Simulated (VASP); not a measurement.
# CO2: cell size against the level of theory

How much does the cell of CO2 depend on the functional? The levels: LDA, PBEsol, r2SCAN, r2SCAN + rVV10, SCAN, PBEsol + D3(BJ) and optB86b-vdW. LASPH is on for some levels and off for others; the table marks which. The start is a computed cell from the Materials Project.

Program: VASP 6.6.1. Level of theory: LDA; plane waves and PAW (C, O), in the first sound run; inputs show where later runs differ. Results are calculated unless marked as measured.

**1. The structure**

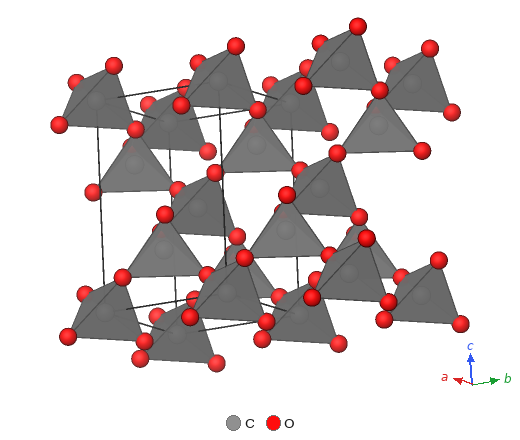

The starting structure, seen from a free direction (carbon grey, oxygen red). 1×2×1 cells are drawn. This picture shows the conventional cell, with its axes. Some periodic images of atoms are drawn too.

Coordinates:

```xyz
6
Lattice="-1.9747 1.9747 3.0141 1.9747 -1.9747 3.0141 1.9747 1.9747 -3.0141" Properties=species:S:1:pos:R:3 pbc="T T T"
C     0.0000    1.9747    1.5070
C     0.0000    0.0000    0.0000
O    -0.9874    1.3223    2.2605
O     2.9621    0.6525   -0.7535
O     0.6525    0.9874    0.7535
O     1.3223    0.9874    3.7676
```

**2. Relaxation with LDA**

Properties are meant for the cell that this level of theory prefers, so cell and atoms are relaxed first (ISIF = 3) until forces and stress are small; EDIFFG sets the threshold. LDA, the lowest rung, knows the local density alone.

INCAR reads:

```
SYSTEM = CO2
PREC = Accurate
ENCUT = 560
EDIFF = 1E-06
NELM = 100
ISMEAR = -1
SIGMA = 0.05
LREAL = .FALSE.
ALGO = Normal
GGA = CA
NBANDS = 22
LORBIT = 11
LWAVE = .FALSE.
LCHARG = .FALSE.
KPAR = 4
IBRION = 2
NSW = 60
ISIF = 3
EDIFFG = -0.01
```

POSCAR reads:

```
CO2
1.0
   -1.9747270000      1.9747270000      3.0140580000
    1.9747270000     -1.9747270000      3.0140580000
    1.9747270000      1.9747270000     -3.0140580000
C O
2 4
Direct
    0.7500000000      0.2500000000      0.5000000000
    0.0000000000      0.0000000000      0.0000000000
    0.7097980000      0.1250000000      0.0847980000
    0.0402020000      0.6250000000      0.9152020000
    0.3750000000      0.2902020000      0.4152020000
    0.8750000000      0.9597980000      0.5847980000
```

KPOINTS reads:

```
Automatic mesh
0
Gamma
8 8 8
0 0 0
```

PAW data sets: C and O (PBE family, release 64).

Started as:

```sh
$ mpirun -np 4 vasp_std
```

The log of the run:

```text
[banner, memory and clock lines left out]
running    4 mpi-ranks, on    1 nodes
 distrk:  each k-point on    1 cores,    4 groups
 distr:  one band on    1 cores,    1 groups

 POSCAR found type information on POSCAR C O
 POSCAR found :  2 types and       6 ions
|                                                                             |
|               ----> ADVICE to this user running VASP <----                  |
|                                                                             |
|     You enforced a specific xc type in the INCAR file but a different       |
|     [... a line on the potential file left out ...]
|     I HOPE YOU KNOW WHAT YOU ARE DOING!                                     |
|                                                                             |

 LDA part: xc-table for (Slater(with rela. corr.)+CA(PZ))
 , standard interpolation
 POSCAR, INCAR and KPOINTS ok, starting setup
 FFT: planning ... GRIDC
 FFT: planning ... GRID_SOFT
 FFT: planning ... GRID
 WAVECAR not read
 entering main loop
       N       E                     dE             d eps       ncg     rms          rms(c)
DAV:   1     0.169871516997E+03    0.16987E+03   -0.19625E+04  2596   0.153E+03
DAV:   2    -0.439440878568E+02   -0.21382E+03   -0.20639E+03  3454   0.329E+02
DAV:   3    -0.520624121459E+02   -0.81183E+01   -0.80811E+01  3304   0.658E+01
DAV:   4    -0.521445794247E+02   -0.82167E-01   -0.82041E-01  3216   0.733E+00
DAV:   5    -0.521458841459E+02   -0.13047E-02   -0.13042E-02  3268   0.884E-01    0.123E+01
DAV:   6    -0.493277221424E+02    0.28182E+01   -0.83001E+00  3214   0.220E+01    0.500E+00
DAV:   7    -0.492374801742E+02    0.90242E-01   -0.61409E-01  3142   0.600E+00    0.274E+00
DAV:   8    -0.491877147811E+02    0.49765E-01   -0.86055E-02  3136   0.267E+00    0.471E-01
DAV:   9    -0.491846711391E+02    0.30436E-02   -0.19096E-02  3208   0.110E+00    0.187E-01
DAV:  10    -0.491844223960E+02    0.24874E-03   -0.17963E-03  3154   0.355E-01    0.598E-02
DAV:  11    -0.491843799972E+02    0.42399E-04   -0.19668E-04  3232   0.107E-01    0.192E-02
DAV:  12    -0.491843798197E+02    0.17749E-06   -0.13943E-05  3184   0.292E-02    0.379E-03
DAV:  13    -0.491843798176E+02    0.20809E-08   -0.18072E-06  2218   0.988E-03
   1 F= -.49184380E+02 E0= -.49184380E+02  d E =-.491844E+02
 curvature:   0.00 expect dE= 0.000E+00 dE for cont linesearch  0.000E+00
 trial: gam= 0.00000 g(F)=  0.323E-01 g(S)=  0.283E+00 ort = 0.000E+00 (trialstep = 0.100E+01)
 search vector abs. value=  0.316E+00
 bond charge predicted
       N       E                     dE             d eps       ncg     rms          rms(c)
DAV:   1    -0.498923343112E+02   -0.70795E+00   -0.31470E+01  3184   0.487E+01    0.654E+00
DAV:   2    -0.491909961840E+02    0.70134E+00   -0.19326E+00  2956   0.110E+01    0.220E+00
DAV:   3    -0.491189822270E+02    0.72014E-01   -0.30517E-01  3244   0.380E+00    0.556E-01
DAV:   4    -0.491108251643E+02    0.81571E-02   -0.20837E-02  3226   0.127E+00    0.271E-01
DAV:   5    -0.491096857203E+02    0.11394E-02   -0.42717E-03  3178   0.520E-01    0.715E-02
DAV:   6    -0.491096175384E+02    0.68182E-04   -0.46436E-04  3154   0.168E-01    0.229E-02
DAV:   7    -0.491096199617E+02   -0.24233E-05   -0.11910E-05  3196   0.312E-02    0.112E-02
DAV:   8    -0.491096188851E+02    0.10766E-05   -0.14791E-06  2102   0.923E-03    0.349E-03
DAV:   9    -0.491096188104E+02    0.74694E-07   -0.84214E-07  1718   0.712E-03
   2 F= -.49109619E+02 E0= -.49109619E+02  d E =0.747610E-01
[... from here on, the cycles between the ionic steps are left out ...]
   3 F= -.49252298E+02 E0= -.49252298E+02  d E =-.679183E-01
   4 F= -.49252306E+02 E0= -.49252306E+02  d E =-.679262E-01
   5 F= -.49264727E+02 E0= -.49264727E+02  d E =-.124208E-01
   6 F= -.49268197E+02 E0= -.49268197E+02  d E =-.158914E-01
   7 F= -.49268218E+02 E0= -.49268218E+02  d E =-.159117E-01
   8 F= -.49268214E+02 E0= -.49268214E+02  d E =-.159083E-01
   9 F= -.49268613E+02 E0= -.49268613E+02  d E =-.398914E-03
  10 F= -.49269038E+02 E0= -.49269038E+02  d E =-.823444E-03
 curvature:  -1.95 expect dE=-0.121E-02 dE for cont linesearch -0.302E-07
 trial: gam= 1.35381 g(F)=  0.199E-03 g(S)=  0.423E-03 ort =-0.265E-05 (trialstep = 0.500E+00)
 search vector abs. value=  0.145E-02
 bond charge predicted
       N       E                     dE             d eps       ncg     rms          rms(c)
DAV:   1    -0.492696401414E+02   -0.60198E-03   -0.25471E-02  2812   0.135E+00    0.167E-01
DAV:   2    -0.492692448798E+02    0.39526E-03   -0.99846E-04  3118   0.254E-01    0.683E-02
DAV:   3    -0.492691765559E+02    0.68324E-04   -0.13493E-04  3172   0.824E-02    0.236E-02
DAV:   4    -0.492691667648E+02    0.97911E-05   -0.15165E-05  3244   0.339E-02    0.484E-03
DAV:   5    -0.492691664843E+02    0.28047E-06   -0.21529E-06  2418   0.126E-02
  11 F= -.49269166E+02 E0= -.49269166E+02  d E =-.128708E-03
 trial-energy change:   -0.000129  1 .order   -0.000126   -0.000309    0.000058
 step:   0.4210(harm=  0.4210)  dis= 0.00001  next Energy=   -49.269168 (dE=-0.130E-03)
 reached required accuracy - stopping structural energy minimisation
```

It took 35 s on 4 MPI ranks of Intel Xeon 6975P-C (Granite Rapids), shared host; peak memory 0.75 GiB.

The logs omit lines about the potential files and the build; timing stands in the text.

From OUTCAR (step 2):

```text
ion  position               nearest neighbor table
   1  0.750  0.250  0.500-   3 1.40   4 1.40   6 1.40   5 1.40
   2  0.000  0.000  0.000-   3 1.40   5 1.40   6 1.40   4 1.40
   3  0.710  0.125  0.085-   1 1.40   2 1.40
   4  0.040  0.625  0.915-   1 1.40   2 1.40
   5  0.375  0.290  0.415-   2 1.40   1 1.40
   6  0.875  0.960  0.585-   1 1.40   2 1.40

  LATTYP: Found a body centered tetragonal cell.
 ALAT       =     3.9494540000
 C/A-ratio  =     1.5263162959

 Subroutine GETGRP returns: Found  8 space group operations
 (whereof  4 operations were pure point group operations)

The static configuration has the point symmetry S_4 .
 The point group associated with its full space group is D_2d.

 Found     59 irreducible k-points:

   k-points           NKPTS =     59   k-points in BZ     NKDIM =     59   number of bands    NBANDS=     22

   dimension x,y,z NGX =    32 NGY =   32 NGZ =   32
   dimension x,y,z NGXF=    64 NGYF=   64 NGZF=   64

   ENCUT  =  560.0 eV  41.16 Ry    6.42 a.u.   7.93  7.93  7.93*2*pi/ulx,y,z

   NELECT =      32.0000    total number of electrons

 k-points in reciprocal lattice and weights: Automatic mesh
   0.00000000  0.00000000  0.00000000       0.002
   0.12500000 -0.00000000  0.00000000       0.016
   0.25000000 -0.00000000  0.00000000       0.016
   0.37500000 -0.00000000  0.00000000       0.016
   0.50000000 -0.00000000  0.00000000       0.008
   0.12500000  0.12500000  0.00000000       0.016
   0.25000000  0.12500000  0.00000000       0.031
   0.37500000  0.12500000  0.00000000       0.031
   0.50000000  0.12500000  0.00000000       0.031
[...]
-0.37500000 -0.37500000  0.37500000       0.004
   0.50000000  0.50000000  0.50000000       0.002

 average (electrostatic) potential at core
       1 -54.7025       2 -54.7025       3 -71.9570       4 -71.9570       5 -71.9570
       6 -71.9570

 E-fermi :   3.5850

 k-point     1 :       0.0000    0.0000    0.0000
  band No.  band energies     occupation
    ...
     12       1.1182      2.00000
     13       1.1182      2.00000
     14       1.5645      2.00000
     15       1.5645      2.00000
     16       2.0144      2.00000
     17       9.9815      0.00000
     18      11.9995      0.00000
     19      11.9995      0.00000
     20      12.2973      0.00000
     21      14.7783      0.00000
    ...

 k-point     2 :       0.1250   -0.0000    0.0000
  band No.  band energies     occupation
    ...
     12       0.9620      2.00000
     13       1.1850      2.00000
     14       1.3409      2.00000
     15       1.5662      2.00000
     16       1.8904      2.00000
     17      10.2024      0.00000
     18      11.9608      0.00000
     19      12.0378      0.00000
     20      12.6170      0.00000
     21      14.6082      0.00000
    ...

 k-point     3 :       0.2500   -0.0000    0.0000
  band No.  band energies     occupation
    ...
     12       0.0885      2.00000
     13       0.8200      2.00000
     14       1.5182      2.00000
     15       1.5792      2.00000
     16       1.9884      2.00000
     17      10.6305      0.00000
     18      11.9549      0.00000
     19      12.1135      0.00000
     20      13.1675      0.00000
     21      14.4104      0.00000
    ...

  Total        0.0300261      0.0300261      0.0196689      0.0000000      0.0000000      0.0000000
  in kB        1.0833855      1.0833855      0.7096847      0.0000000      0.0000000      0.0000000
  external PRESSURE =       0.9588185 kB  Pullay stress =       0.0000000 kB

  energy-cutoff  :      560.00
  volume of cell :       44.40
      direct lattice vectors                 reciprocal lattice vectors
    -1.938430653  1.938430653  2.954373229     0.000000000  0.257940618  0.169240635
     1.938430653 -1.938430653  2.954373229     0.257940618  0.000000000  0.169240635
     1.938430653  1.938430653 -2.954373229     0.257940618  0.257940618  0.000000000

 POSITION                                       TOTAL-FORCE (eV/Angst)
 -----------------------------------------------------------------------------------
     -0.00000      1.93843      1.47719         0.000000     -0.000000     -0.000000
      0.00000      0.00000     -0.00000         0.000000     -0.000000     -0.000000
     -0.96922      1.28102      2.21578         0.000000     -0.003354      0.000000
      2.90765      0.65741     -0.73859         0.000000      0.003354      0.000000
      0.65741      0.96922      0.73859         0.003354     -0.000000      0.000000
      1.28102      0.96922      3.69297        -0.003354     -0.000000      0.000000
 -----------------------------------------------------------------------------------
    total drift:                               -0.000001     -0.000001     -0.000002

  FREE ENERGIE OF THE ION-ELECTRON SYSTEM (eV)
  ---------------------------------------------------
  free  energy   TOTEN  =       -49.2691664843 eV

  energy  without entropy=      -49.2691664843  energy(sigma->0) =      -49.26916648

 reached required accuracy - stopping structural energy minimisation

 total charge
# of ion       s       p       d       tot
------------------------------------------
    1        0.779   1.606   0.000   2.385
    2        0.779   1.606   0.000   2.385
    3        1.551   3.633   0.000   5.184
    4        1.551   3.633   0.000   5.184
    5        1.551   3.633   0.000   5.184
    6        1.551   3.633   0.000   5.184
--------------------------------------------------
tot          7.760  17.744   0.000  25.504

[... 3 further parts left out ...]
```

CONTCAR:

```
CO2
   1.00000000000000
    -1.9384306526683395    1.9384306526683395    2.9543732287530626
     1.9384306526683395   -1.9384306526683395    2.9543732287530626
     1.9384306526683395    1.9384306526683395   -2.9543732287530626
  C               O
     2     4
Direct
     0.7500000000000000    0.2500000000000000    0.5000000000000000
     0.0000000000000000    0.0000000000000000    0.0000000000000000
     0.7054264183078157    0.1250000000000000    0.0804264183078157
     0.0445735816921842    0.6250000000000000    0.9195735816921843
     0.3750000000000000    0.2945735816921842    0.4195735816921842
     0.8750000000000000    0.9554264183078157    0.5804264183078157
```

The gap is read on the k-mesh alone, so it is an upper bound where the band edges lie off the mesh. The PAW data sets were made with PBE, though LDA sets exist; this is a small mismatch. The run keeps the 8 symmetry operations of its start, so it cannot find a distortion of lower symmetry.

Step by step:

| step | energy less that of the first step (eV) | largest force (eV/Å) | pressure (GPa) | volume (Å³) |
| --- | --- | --- | --- | --- |
| 1 | 0.0000 | 0.4092 | -11.67 | 47.01 |
| 2 | 0.0748 | 1.3706 | 17.48 | 43.24 |
| 3 | -0.0679 | 0.2677 | -1.05 | 45.41 |
| 4 | -0.0679 | 0.2819 | -0.81 | 45.38 |
| 5 | -0.0803 | 0.1448 | -0.34 | 44.94 |
| 6 | -0.0838 | 0.0300 | 0.00 | 44.58 |
| 7 | -0.0838 | 0.0218 | -0.01 | 44.55 |
| 8 | -0.0838 | 0.0161 | 0.00 | 44.54 |
| 9 | -0.0842 | 0.0027 | -0.12 | 44.52 |
| 10 | -0.0847 | 0.0321 | -0.46 | 44.48 |
| 11 | -0.0848 | 0.0034 | 0.10 | 44.40 |

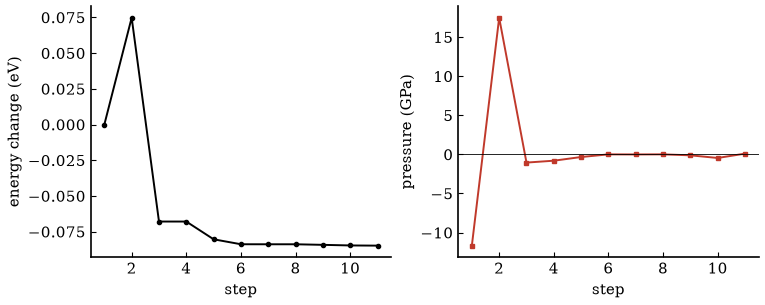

Energy and pressure along the relaxation.

| conventional cell, symmetrised | before | after | change |
| --- | --- | --- | --- |
| a (Å) | 3.949 | 3.877 | -1.8 % |
| b (Å) | 3.949 | 3.877 | -1.8 % |
| c (Å) | 6.028 | 5.909 | -2.0 % |
| volume (Å³/atom) | 7.84 | 7.40 | -5.6 % |

The atoms that moved most (Å, as changes of fractional coordinates times the final cell):

| atom | dx | dy | dz | length |
| --- | --- | --- | --- | --- |
| O6 | -0.017 | 0.000 | 0.000 | 0.017 |
| O3 | 0.000 | -0.017 | 0.000 | 0.017 |
| O4 | 0.000 | 0.017 | 0.000 | 0.017 |
| O5 | 0.017 | 0.000 | 0.000 | 0.017 |

The relaxed structure:

```cif
data_structure
_symmetry_space_group_name_H-M 'P 1'
_symmetry_Int_Tables_number 1
_cell_length_a 4.0303
_cell_length_b 4.0303
_cell_length_c 4.0303
_cell_angle_alpha 122.503
_cell_angle_beta 122.503
_cell_angle_gamma 85.716
_cell_volume 44.40
loop_
_atom_site_label
_atom_site_type_symbol
_atom_site_fract_x
_atom_site_fract_y
_atom_site_fract_z
_atom_site_occupancy
C1 C 0.75000 0.25000 0.50000 1
C2 C 0.00000 0.00000 0.00000 1
O3 O 0.70543 0.12500 0.08043 1
O4 O 0.04457 0.62500 0.91957 1
O5 O 0.37500 0.29457 0.41957 1
O6 O 0.87500 0.95543 0.58043 1
```

Numbers from this step:

| Quantity | Value |
| --- | --- |
| electrons | 32 |
| bands | 22 |
| irreducible k-points | 59 |
| symmetry operations | 8 |
| free energy (TOTEN) | -49.27 eV |
| Fermi energy | 3.585 eV |
| pressure | 0.09588 GPa |
| metallic | no |
| valence top at k | 0.5, 0, 0 |
| conduction bottom at k | 0, 0, 0 |
| least direct gap at k | 0, 0, 0 |
| SCF cycles over all ionic steps | 69 |
| gap on the k-mesh | 7.494 eV |
| least direct gap on the k-mesh | 7.967 eV |

It ends with a largest force of 0.003 eV/Å and a pressure of 0.10 GPa. The conventional cell has a = 3.877 and c = 5.909 Å.

(Part 1 of 3 ends here.)

[Lines on the potential files, build, host, timing and source positions are cut from VASP's logs without a mark.]

[Logs are printed without paths, hosts, clocks, repeated set-up lines and the standing remarks that a program may print on its own settings, such as how far it seeks lower states.]

[Hosts, paths, dates, database ids (printed as entryN), source tags and the programs' standing remarks are cut or masked in the printed files.]

[A measured line is paired with the nearest computed mode of its activity, which favours agreement.]

[In band tables of VASP the shares of atoms and orbitals are scaled to a sum of 1 inside the atoms' spheres.]
